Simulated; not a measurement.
# MoS2: a S vacancy, part 2 of 3

Aim: put a S vacancy into a supercell of MoS2 (P-6m2 host), relax it, and see where its spin, its levels and any extra charge sit.

DFT PBE, scalar-relativistic, plane waves, PAW. The steps go on from the part before.

**4. The neutral defect**

Contents of input.yaml:

```yaml
crystal:
  lattice:
    - [6.368252, 11.030136, 0.0]
    - [12.736504, 0.0, 0.0]
    - [1.592063, 2.757534, -17.3346]
  atoms:
    - { symbol: Mo, position: [0.5036842412, 0.4978351859, 0.0029837601], spin: 0.2 }
    - { symbol: Mo, position: [0.7467157714, 0.4978340888, 0.0029886583], spin: 0.2 }
    - { symbol: Mo, position: [0.7467117223, 0.2548207886, 0.0029571561], spin: 0.2 }
    - { symbol: Mo, position: [-0.0007641294, 0.0011142119, -0.001163838] }
    - { symbol: Mo, position: [0.2496771197, -0.0001191902, -0.0007145382] }
    - { symbol: Mo, position: [0.5005191631, -0.0001196024, -0.0007028567] }
    - { symbol: Mo, position: [0.7499578108, 0.0010967625, -0.0011464024] }
    - { symbol: Mo, position: [0.2510249163, 0.7493306331, -0.0011506785] }
    - { symbol: Mo, position: [0.500992885, 0.7473022592, 0.0008906968] }
    - { symbol: Mo, position: [0.7499520662, 0.7493161817, -0.0011452581] }
    - { symbol: Mo, position: [-0.000748275, 0.5000415196, -0.0011334098] }
    - { symbol: Mo, position: [0.2510414224, 0.5000367565, -0.0011279126] }
    - { symbol: Mo, position: [-0.0032802654, 0.2515813575, 0.0008829365] }
    - { symbol: Mo, position: [0.2496859024, 0.2507099592, -0.0006931272] }
    - { symbol: Mo, position: [0.5009764805, 0.2515714383, 0.0008986177] }
    - { symbol: Mo, position: [0.0003242222, 0.7501508341, -0.0021256428] }
    - { symbol: S, position: [0.9327793536, 0.4164569672, 0.9107786535], spin: 0.2 }
    - { symbol: S, position: [0.9327565684, 0.1732120417, 0.9107549147], spin: 0.2 }
    - { symbol: S, position: [0.1894655653, 0.9170090859, 0.9086818519] }
    - { symbol: S, position: [0.4400238335, 0.9146187394, 0.9101548092] }
    - { symbol: S, position: [0.6889013313, 0.9170071065, 0.9086996136] }
    - { symbol: S, position: [0.9387368586, 0.918048418, 0.908353324] }
    - { symbol: S, position: [0.4451407541, 0.6608337888, 0.9107720065], spin: 0.2 }
    - { symbol: S, position: [0.6883939268, 0.6608125828, 0.9107796823], spin: 0.2 }
    - { symbol: S, position: [0.9387571234, 0.6661942594, 0.9083691447] }
    - { symbol: S, position: [0.1894765654, 0.4164526095, 0.9087191529] }
    - { symbol: S, position: [0.4451209761, 0.4164480834, 0.9107855743], spin: 0.2 }
    - { symbol: S, position: [0.1867082722, 0.167936017, 0.910155086] }
    - { symbol: S, position: [0.4400039372, 0.1679272144, 0.9101615524] }
    - { symbol: S, position: [0.6883586539, 0.1731784501, 0.910770973], spin: 0.2 }
    - { symbol: S, position: [0.1906050112, 0.6661888018, 0.9083692747] }
    - { symbol: S, position: [0.8920341087, 0.4188833294, 0.0909907171] }
    - { symbol: S, position: [0.1438342629, 0.4176908193, 0.0887858567] }
    - { symbol: S, position: [0.1439657286, 0.1668715136, 0.0894564913] }
    - { symbol: S, position: [0.3941379999, 0.9167052173, 0.0894518742] }
    - { symbol: S, position: [0.6451354272, 0.9163835844, 0.0887700236] }
    - { symbol: S, position: [0.8945077757, 0.9166119351, 0.0882633258] }
    - { symbol: S, position: [0.1438110165, 0.9164020079, 0.0887581225] }
    - { symbol: S, position: [0.6457791228, 0.6651369131, 0.0909931804] }
    - { symbol: S, position: [0.8944910279, 0.6669393794, 0.0882746877] }
    - { symbol: S, position: [0.1441738873, 0.6669468798, 0.0882746502] }
    - { symbol: S, position: [0.3933263485, 0.4188939828, 0.091005347] }
    - { symbol: S, position: [0.6430660542, 0.4168140155, 0.0935062615], spin: 0.2 }
    - { symbol: S, position: [0.3941555962, 0.1668599291, 0.0894671622] }
    - { symbol: S, position: [0.6457861173, 0.1664365124, 0.0909699067] }
    - { symbol: S, position: [0.8920137622, 0.1664326924, 0.0909580822] }
    - { symbol: S, position: [0.3933152663, 0.6651468729, 0.0909857939] }
magnetization:
  spin_polarized: true
basis:
  ecutwfc: 420
  fft_grid_basis: typed
kpoints:
  mp_grid: { grid: [1, 1, 1] }
hamiltonian:
  xc: pbe
  pseudopotentials: { kind: paw }
scf:
  occupations: { method: gaussian, width: 0.05 }
output:
  forces: true
  stress: false
  eigenvalues: true
  bader: true
  write_density: true
  volumetric_format: npy
  populations: true
```

Command:

```console
dft run input.yaml --threads 4 --pin off --max-ram 10240MiB --backend cpu --events-out ev --progress --plain --runs-dir out
```

What it wrote:

```text
Warning: RAYON_NUM_THREADS=4 ignored (pool sized by the plan → 4); use --threads N
Engine: dft, aarch64-unknown-linux-gnu
Pseudopotentials: kind: paw
Pseudopotential: Mo, paw, valence charge 14, recommended cutoff 420 eV (normal), Mo.paw
Pseudopotential: S, paw, valence charge 6, recommended cutoff 420 eV (normal), S.paw
Functional definition: PBE
  parameter kappa = 0.804
  parameter beta = 0.06672455060314922
  exchange = pbe_x(kappa = kappa, mu = beta*pi^2/3)
  correlation = pbe_c(beta = beta)
Crystal: 47 atoms, lattice volume = 2435.258 Å³
Basis set: ecut = 420 eV, 47663 PW (Γ), exchange–correlation on 180×180×240 points (8 copies of the dense FFT grid, shifted against one another)
Bands: 253, of which v1, the nominal top of the filled ones, is band 205 counted from 1 (204 counted from 0)
Symmetry: 1 space group operations
Space group: P1 (ITA 1), of the structure as read, at distance tolerance 1.3e-4 Å
Magnetic group: BNS 1.1 (UNI 1), of the structure as read, at distance tolerance 1.3e-4 Å
k-points: 1
Non-local potential: Mo, projectors of the file, l = 0: 3, l = 1: 2, l = 2: 2, l = 3: 1
Non-local potential: S, projectors of the file, l = 0: 2, l = 1: 2, l = 2: 2
PAW form: soft (Blöchl's): semilocal exchange-correlation on the pseudo side does not see the compensation charge
PAW one-centre angular grid: Mo, 590 points (default); XC on 64 Gauss nodes
PAW one-centre angular grid: S, 110 points (default); XC on 64 Gauss nodes
Initial density: superposition of atomic densities (neutral atoms: chi_scale 0, normalization atom)
Starting moments: Σ|m| = 2 μB on 10 of 47 sites
Initial wavefunctions: pseudopotential atomic-orbital guess
Functional: x = pbe(κ = 0.804, μ = 0.2195149727645171), c = pbe(β = 0.06672455060314922)
SCF iter   1: F=—  HF=-107316.501617 eV  |F-HF|=—  |Δ(HF+E_count)|=         —  Δρ=2.50e-2 (↑2.50e-2 ↓2.49e-2)  dr2=9.13e1  dr2_m=6.93e-2  M=0.000 μB ∫|m|=0.238 μB  β_m=0.30  ethr=3.10e-3  ⟨swp⟩=8.0  Hψ=2283  notcnv=0  defer=4
Mixer restart at iter 1: flushing history
preconditioner: auto → Resta (q_TF=auto, 2.027 Å⁻¹)  ε∞=3.3  [insulator: Δε(μ)=0.922 eV  Ē_g=8.374 eV  σ=0.050 eV  W_gap=1.00  n_scr=334 (ndim 8)  ℏωp=12.6 eV  f_vac=0.609  D(μ)=0.00/eV (n_scr^D=0)  ε∞_Penn≈3.3  vacuum switching on, ρ_ref=5.1e-3 e/Å³]
spin=Collinear: Resta preconditioning applied to the charge; magnetization (m = ρ↑ − ρ↓) channel mixes plain (no charge-response kernel on spin).
SCF iter   2: F=—  HF=-107302.731363 eV  |F-HF|=—  |Δ(HF+E_count)|=    1.38e1  Δρ=1.02e-2 (↑1.02e-2 ↓1.00e-2)  dr2=1.25e1  dr2_m=3.51e-2  M=0.000 μB ∫|m|=0.198 μB  β_m=0.34  ethr=3.10e-3  ⟨swp⟩=3.0  Hψ=984  notcnv=0  defer=84
SCF iter   3: F=—  HF=-107301.298076 eV  |F-HF|=—  |Δ(HF+E_count)|=    1.43e0  Δρ=6.37e-3 (↑6.30e-3 ↓6.37e-3)  dr2=3.84e0  dr2_m=1.59e-2  M=0.000 μB ∫|m|=0.130 μB  β_m=0.52  ethr=3.05e-3  ⟨swp⟩=3.5  Hψ=818  notcnv=0  defer=82
SCF iter   4: F=—  HF=-107301.163344 eV  |F-HF|=—  |Δ(HF+E_count)|=   1.35e-1  Δρ=2.45e-3 (↑2.45e-3 ↓2.37e-3)  dr2=1.12e0  dr2_m=1.34e-3  M=0.000 μB ∫|m|=0.132 μB  β_m=0.50  ethr=9.36e-4  ⟨swp⟩=6.0  Hψ=771  notcnv=0  defer=82
SCF iter   5: F=—  HF=-107301.146617 eV  |F-HF|=—  |Δ(HF+E_count)|=   1.67e-2  Δρ=1.31e-3 (↑1.31e-3 ↓1.30e-3)  dr2=3.81e-1  dr2_m=2.06e-4  M=0.000 μB ∫|m|=0.037 μB  β_m=0.48  ethr=2.74e-4  ⟨swp⟩=5.0  Hψ=767  notcnv=0  defer=86
SCF iter   6: F=—  HF=-107301.117276 eV  |F-HF|=—  |Δ(HF+E_count)|=   2.93e-2  Δρ=6.75e-4 (↑6.67e-4 ↓6.75e-4)  dr2=8.95e-2  dr2_m=6.32e-5  M=0.000 μB ∫|m|=0.024 μB  β_m=0.48  ethr=9.30e-5  ⟨swp⟩=5.0  Hψ=794  notcnv=0  defer=87
SCF iter   7: F=—  HF=-107301.111047 eV  |F-HF|=—  |Δ(HF+E_count)|=   6.23e-3  Δρ=2.14e-4 (↑2.13e-4 ↓2.14e-4)  dr2=9.16e-3  dr2_m=9.29e-6  M=0.000 μB ∫|m|=0.015 μB  β_m=0.57  ethr=2.18e-5  ⟨swp⟩=4.5  Hψ=893  notcnv=0  defer=81
SCF iter   8: F=—  HF=-107301.111247 eV  |F-HF|=—  |Δ(HF+E_count)|=   2.00e-4  Δρ=1.10e-4 (↑1.10e-4 ↓1.05e-4)  dr2=3.50e-3  dr2_m=1.66e-6  M=0.000 μB ∫|m|=0.006 μB  β_m=0.55  ethr=2.23e-6  ⟨swp⟩=2.0  Hψ=691  notcnv=0  defer=81
SCF iter   9: F=—  HF=-107301.111527 eV  |F-HF|=—  |Δ(HF+E_count)|=   2.80e-4  Δρ=7.08e-5 (↑7.04e-5 ↓7.08e-5)  dr2=1.36e-3  dr2_m=2.92e-7  M=0.000 μB ∫|m|=0.003 μB  β_m=0.47  ethr=8.53e-7  ⟨swp⟩=2.0  Hψ=685  notcnv=0  defer=81
SCF iter  10: F=—  HF=-107301.111420 eV  |F-HF|=—  |Δ(HF+E_count)|=   1.06e-4  Δρ=2.20e-5 (↑2.13e-5 ↓2.20e-5)  dr2=9.23e-5  dr2_m=1.79e-7  M=0.000 μB ∫|m|=0.002 μB  β_m=0.47  ethr=3.31e-7  ⟨swp⟩=2.0  Hψ=630  notcnv=0  defer=81
SCF iter  11: F=—  HF=-107301.111415 eV  |F-HF|=—  |Δ(HF+E_count)|=   5.32e-6  Δρ=1.10e-5 (↑1.09e-5 ↓1.10e-5)  dr2=1.35e-5  dr2_m=7.43e-8  M=0.000 μB ∫|m|=0.001 μB  β_m=0.55  ethr=2.25e-8  ⟨swp⟩=2.0  Hψ=756  notcnv=0  defer=81
SCF iter  12: F=—  HF=-107301.111420 eV  |F-HF|=—  |Δ(HF+E_count)|=   4.37e-6  Δρ=6.50e-6 (↑6.32e-6 ↓6.50e-6)  dr2=6.81e-6  dr2_m=2.18e-8  M=0.000 μB ∫|m|=0.001 μB  β_m=0.57  ethr=3.30e-9  ⟨swp⟩=2.0  Hψ=723  notcnv=0  defer=81
SCF iter  13: F=—  HF=-107301.111422 eV  |F-HF|=—  |Δ(HF+E_count)|=   2.15e-6  Δρ=4.10e-6 (↑4.10e-6 ↓3.94e-6)  dr2=4.66e-6  dr2_m=4.44e-9  M=0.000 μB ∫|m|=0.000 μB  β_m=0.48  ethr=1.66e-9  ⟨swp⟩=2.0  Hψ=742  notcnv=0  defer=81
SCF iter  14: F=—  HF=-107301.111422 eV  |F-HF|=—  |Δ(HF+E_count)|=   5.72e-8  Δρ=1.91e-6 (↑1.75e-6 ↓1.91e-6)  dr2=7.07e-7  dr2_m=1.54e-9  M=0.000 μB ∫|m|=0.000 μB  β_m=0.45  ethr=1.14e-9  ⟨swp⟩=2.0  Hψ=694  notcnv=0  defer=81
SCF iter  15: F=—  HF=-107301.111422 eV  |F-HF|=—  |Δ(HF+E_count)|=   2.31e-8  Δρ=9.92e-7 (↑9.92e-7 ↓8.71e-7)  dr2=1.32e-7  dr2_m=6.24e-10  M=0.000 μB ∫|m|=0.000 μB  β_m=0.45  ethr=1.72e-10  ⟨swp⟩=2.0  Hψ=694  notcnv=0  defer=81
SCF iter  16: F=-107301.111422 eV  HF=-107301.111422 eV  |F-HF|=7.13e-10  |Δ(HF+E_count)|=   1.78e-8  Δρ=3.99e-7 (↑3.99e-7 ↓3.99e-7)  dr2=2.31e-8  dr2_m=2.40e-10  M=0.000 μB ∫|m|=0.000 μB  ethr=2.44e-11  ⟨swp⟩=14.0  Hψ=2374  notcnv=0
SCF 1 converged in 16 iterations: F = -107301.111422 eV  dr2 = 2.31e-8
iteration 16: the least curvature of the free energy that was read at this close is 0.423 (0.534 in the run's own bands): not negative
WARN: the starting moments were not kept: the SCF closed with an absolute magnetisation of 1.1e-4 μB, where they sum to 2 μB in size (10 sites). That is at most 0.1 of that sum. Measured as dr2_m measures the in/out step, that magnetisation stands 1.7e-10 eV from none, at or under the dr2_threshold of 1.0e-7 eV: it is no larger than a step whose dr2_m would equal this threshold. The system may hold no moment; this SCF shows only that its start led to no more than that. To try another start: raise the starting moments (crystal.atoms[].spin, magnetization.per_species, magnetization.initial_magnetization, or on a non-collinear deck that types none of these the spinor_matrix: blocks that start its atoms; where the total moment is fixed, keep their sum and leave initial_magnetization as it is; typed ones take the place of any that the run laid by itself, positive ones on a crystal's lanthanoids without a Hubbard term where scf.initial_density.shell_occupations: [] is typed) or, if the notice of its spin-set hold's release reads "site moments contracting" or "site moments show no strong build", lengthen the hold (scf.mixing.spin_hold: { on: { confirm: 4 } }). Each may lead to a state that holds a moment. A second SCF, from the converged charge density, with the starting moments and any scf.initial_density.shell_occupations laid on it anew, would have followed, and was not run: the deck does not ask for one (magnetization.retry_lost_moments is false, the default). To let it run, set magnetization.retry_lost_moments: true and run the deck again, where that key's refused combinations let it; where memory then withholds it, that run's warning says so.
SCF converged after 16 iterations
Magnetization: 0.0000 μB (205.0000 up, 205.0000 down)
Absolute magnetization: 0.0001 μB (∫|ρ↑−ρ↓|, with the PAW one-centre terms)
Spin contamination: 0.0000 ħ² per cell (⟨S²⟩ above its minimum at these occupations)
Per-site moments (μB) at R_I (Å): [(3.290795252440296e-6, 0.9809989362189825), (3.2975312114489016e-6, 0.9810713935359049), (3.240683416784077e-6, 0.9810587930780833), (-1.6651799084307746e-6, 0.9926779950673374), (5.842951162981556e-6, 0.9932307897946541), (5.780962208975066e-6, 0.9932587519739252), (-1.5374177879402425e-6, 0.9926970527374803), (-1.5297185925824542e-6, 0.9926861931259318), (-6.3469736137071e-6, 0.9890819960017199), (-1.6683613219082238e-6, 0.9927157713989789), (-1.5018250104513509e-6, 0.9926739429662934), (-1.770731183993455e-6, 0.9926917717733308), (-6.314249449143978e-6, 0.9891006536416613), (5.8794797445937155e-6, 0.9932742533038343), (-6.287784596647743e-6, 0.989122410532496), (2.49889925746196e-6, 0.9956735362888625), (2.587106640687153e-7, 0.9891006536416613), (2.8257425503390673e-7, 0.989176726381678), (-4.545837459734095e-7, 0.9941639497513166), (-5.184070099616729e-7, 0.9954522766658088), (-4.406542127493345e-7, 0.9941308031847573), (1.2695093645984814e-7, 0.9951328632199521), (2.694495493288681e-7, 0.9890819960017199), (2.811500945357277e-7, 0.989126746384834), (1.2359054583208276e-7, 0.9951154427166541), (-4.4618967709037253e-7, 0.9941191449237674), (2.8532028891282883e-7, 0.9891479540924508), (-5.340667917621123e-7, 0.9954411223920329), (-5.337314504581426e-7, 0.995427725700623), (2.700541052498767e-7, 0.989122410532496), (1.378971493446609e-7, 0.9951348374973666), (3.3376292195622084e-7, 0.9879991599082827), (-3.429973229465281e-7, 0.9932742533038343), (-4.587549770729815e-7, 0.9965046559832238), (-4.43073761146451e-7, 0.9965228439345125), (-3.3821969096743816e-7, 0.9932587519739252), (1.9753744010709677e-7, 0.9926779950673374), (-3.554780798592235e-7, 0.9932307897946541), (3.555801103773657e-7, 0.9879551411244782), (1.9377445003426552e-7, 0.9926739429662934), (2.0929187353953424e-7, 0.9926861931259318), (3.6722630143114916e-7, 0.9879995314699362), (-8.472663002143519e-7, 0.9809989362189825), (-4.5501595744663423e-7, 0.996461264081912), (3.418070335840699e-7, 0.9880081671755986), (3.5701813893406333e-7, 0.9879396060960113), (3.4290974551164164e-7, 0.9879744480193425)]
Free energy (F): -107301.111422 eV
Harris-Foulkes:  -107301.111422 eV  (|F-HF|=7.13e-10)
Internal energy: -107301.111422 eV  (E = F + TS)
E sigma→0 (E₀):  -107301.111422 eV
Fermi energy:    0.338493 eV
--- Per-component energies (eV) ---
  E_band       = -6834.396806
  E_kinetic    = 10362.046711
  E_local      = -204178.399392  (includes V_loc(G=0)·N_el)
  E_nonlocal   = 3157.578106
  E_hartree    = 96324.072531
  E_xc         = -5947.145882
  E_vxc        = -6376.239164  (∫ρ·V_xc dr)
  E_paw        = -69823.265293  (= ΣΔE_a)
  E_vpaw       = -2447.500486  (= ΣTr[D̂ρ^β])
  E_aug_tail   = 0.000673  (compensation charges beyond the density's cutoff)
  E_ewald      = 62804.001124
  E_smearing   = -0.000000  (= −TS)
  E_closure    = 0.000000  (closes the sum)
  Σ components = -107301.111422   (vs F -107301.111422, Δ=0.00e0)
--- Forces (eV/Å), atoms counted from 1 ---
  atom   1  Mo     0.00041428    -0.01647187     0.00152972
  atom   2  Mo     0.01334657     0.00954302     0.00180674
  atom   3  Mo    -0.01638051     0.00701350     0.00017050
  atom   4  Mo    -0.00457904    -0.00142808     0.00003766
  atom   5  Mo     0.00033696     0.00107559    -0.00142363
  atom   6  Mo    -0.00181762    -0.00016424    -0.00130264
  atom   7  Mo     0.00020852     0.00391278    -0.00022311
  atom   8  Mo    -0.00348771    -0.00199443    -0.00095473
  atom   9  Mo     0.00521445    -0.00208758     0.00160458
  atom  10  Mo     0.00164921     0.00561979    -0.00208740
  atom  11  Mo     0.00176507    -0.00273940    -0.00143427
  atom  12  Mo     0.00209753    -0.00523665    -0.00123237
  atom  13  Mo    -0.00028856     0.00375876     0.00161665
  atom  14  Mo    -0.00068658    -0.00031632    -0.00134314
  atom  15  Mo    -0.00141316    -0.00228136     0.00258740
  atom  16  Mo     0.00124708    -0.00033670     0.00204697
  atom  17  S     -0.00155873    -0.00436388    -0.00252931
  atom  18  S      0.00166017    -0.00278328    -0.00200884
  atom  19  S      0.00046790     0.00040782     0.00000946
  atom  20  S     -0.00051791    -0.00036500    -0.00107386
  atom  21  S     -0.00055005     0.00008987     0.00093723
  atom  22  S      0.00017908     0.00095650    -0.00054076
  atom  23  S     -0.00369191     0.00240388    -0.00193215
  atom  24  S     -0.00358543    -0.00050054    -0.00087403
  atom  25  S      0.00003882    -0.00078277     0.00048796
  atom  26  S     -0.00027777     0.00015361     0.00169178
  atom  27  S      0.00179943     0.00421271    -0.00139132
  atom  28  S      0.00022874     0.00067734    -0.00058365
  atom  29  S      0.00006239     0.00025486    -0.00068726
  atom  30  S      0.00539636     0.00143237    -0.00178919
  atom  31  S      0.00071821     0.00021357     0.00047776
  atom  32  S      0.00084104    -0.00099023     0.00254430
  atom  33  S     -0.00032813     0.00039946     0.00060080
  atom  34  S      0.00030384     0.00014432    -0.00041707
  atom  35  S      0.00047579     0.00004736    -0.00046451
  atom  36  S     -0.00031380    -0.00073824     0.00008827
  atom  37  S     -0.00161123    -0.00021743    -0.00020490
  atom  38  S      0.00039647     0.00053058     0.00039713
  atom  39  S     -0.00031169     0.00047195     0.00232825
  atom  40  S      0.00093574     0.00059978    -0.00028871
  atom  41  S     -0.00040417    -0.00129293    -0.00025010
  atom  42  S      0.00013072     0.00020188     0.00352465
  atom  43  S      0.00113196     0.00164955    -0.00165369
  atom  44  S      0.00068359    -0.00115704    -0.00091008
  atom  45  S      0.00040435     0.00164264     0.00060509
  atom  46  S      0.00052370    -0.00061839     0.00029010
  atom  47  S     -0.00085385    -0.00054677     0.00216621
  max |Σ_I F_I| component: 5.15e-5 eV/Å
--- Band table (eV) ---
[... 2 lines left out ...]
--- Löwdin populations: 47 sites ---
  site symbol       q [e]    m [muB]
     0     Mo     13.6796     0.0000
     1     Mo     13.6796     0.0000
     2     Mo     13.6796     0.0000
     3     Mo     13.6649    -0.0000
     4     Mo     13.6595     0.0000
     5     Mo     13.6595     0.0000
     6     Mo     13.6649    -0.0000
     7     Mo     13.6649    -0.0000
     8     Mo     13.6707    -0.0000
     9     Mo     13.6649    -0.0000
    10     Mo     13.6649    -0.0000
    11     Mo     13.6649    -0.0000
    12     Mo     13.6706    -0.0000
    13     Mo     13.6595     0.0000
    14     Mo     13.6707    -0.0000
    15     Mo     13.6616     0.0000
    16      S      6.0723     0.0000
    17      S      6.0723     0.0000
    18      S      6.0751    -0.0000
    19      S      6.0689    -0.0000
    20      S      6.0751    -0.0000
    21      S      6.0656     0.0000
    22      S      6.0723     0.0000
    23      S      6.0722     0.0000
    24      S      6.0656     0.0000
    25      S      6.0750    -0.0000
    26      S      6.0722     0.0000
    27      S      6.0688    -0.0000
    28      S      6.0688    -0.0000
    29      S      6.0723     0.0000
    30      S      6.0656     0.0000
    31      S      6.0555     0.0000
    32      S      6.0664    -0.0000
    33      S      6.0755    -0.0000
    34      S      6.0755    -0.0000
    35      S      6.0663    -0.0000
    36      S      6.0616     0.0000
    37      S      6.0663    -0.0000
    38      S      6.0554     0.0000
    39      S      6.0616     0.0000
    40      S      6.0617     0.0000
    41      S      6.0555     0.0000
    42      S      6.0458    -0.0000
    43      S      6.0754    -0.0000
    44      S      6.0554     0.0000
    45      S      6.0553     0.0000
    46      S      6.0554     0.0000
  spilling = 0.007974 (of n_electrons = 410.000000)
--- Bader charges: 47 sites ---
  site symbol  charge [e]  shift [e]    m [muB]
     0     Mo      1.0807     0.0018     0.0000
     1     Mo      1.0807     0.0018     0.0000
     2     Mo      1.0807     0.0018     0.0000
     3     Mo      1.2304     0.0018     0.0000
     4     Mo      1.2445     0.0019     0.0000
     5     Mo      1.2446     0.0019     0.0000
     6     Mo      1.2305     0.0018     0.0000
     7     Mo      1.2304     0.0018     0.0000
     8     Mo      1.2271     0.0019     0.0000
     9     Mo      1.2304     0.0018     0.0000
    10     Mo      1.2305     0.0018     0.0000
    11     Mo      1.2304     0.0018     0.0000
    12     Mo      1.2271     0.0019     0.0000
    13     Mo      1.2446     0.0019     0.0000
    14     Mo      1.2271     0.0019     0.0000
    15     Mo      1.2367     0.0019     0.0000
    16      S     -0.6379     0.0009     0.0000
    17      S     -0.6380     0.0009     0.0000
    18      S     -0.6229     0.0009     0.0000
    19      S     -0.6204     0.0009     0.0000
    20      S     -0.6229     0.0009     0.0000
    21      S     -0.6201     0.0010     0.0000
    22      S     -0.6379     0.0009     0.0000
    23      S     -0.6379     0.0009     0.0000
    24      S     -0.6201     0.0010     0.0000
    25      S     -0.6229     0.0009     0.0000
    26      S     -0.6379     0.0009     0.0000
    27      S     -0.6204     0.0009     0.0000
    28      S     -0.6204     0.0009     0.0000
    29      S     -0.6379     0.0009     0.0000
    30      S     -0.6201     0.0010     0.0000
    31      S     -0.6031     0.0010     0.0000
    32      S     -0.6197     0.0010     0.0000
    33      S     -0.6259     0.0009     0.0000
    34      S     -0.6259     0.0009     0.0000
    35      S     -0.6197     0.0010     0.0000
    36      S     -0.6160     0.0010     0.0000
    37      S     -0.6196     0.0010     0.0000
    38      S     -0.6031     0.0010     0.0000
    39      S     -0.6160     0.0010     0.0000
    40      S     -0.6160     0.0010     0.0000
    41      S     -0.6030     0.0010     0.0000
    42      S     -0.6553     0.0013     0.0000
    43      S     -0.6259     0.0009     0.0000
    44      S     -0.6030     0.0010     0.0000
    45      S     -0.6031     0.0010     0.0000
    46      S     -0.6031     0.0010     0.0000
  estimated error of the sums over rays = 5.0e-4 e
```

It took 4.7 min on 4 threads of Arm Neoverse V1, shared host; peak memory 3.7 GiB.

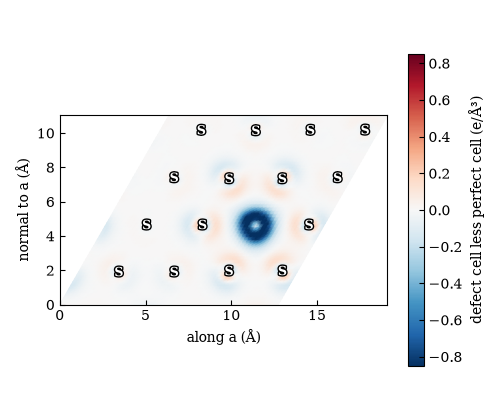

Density of the defect cell less that of the perfect one in a lattice plane of the grid's cell (edges 12.74 and 12.74 Å, at 0.908 of the third edge), which holds S; moved atoms show as pairs of gain and loss.

(Continued in part 3 of 3.)
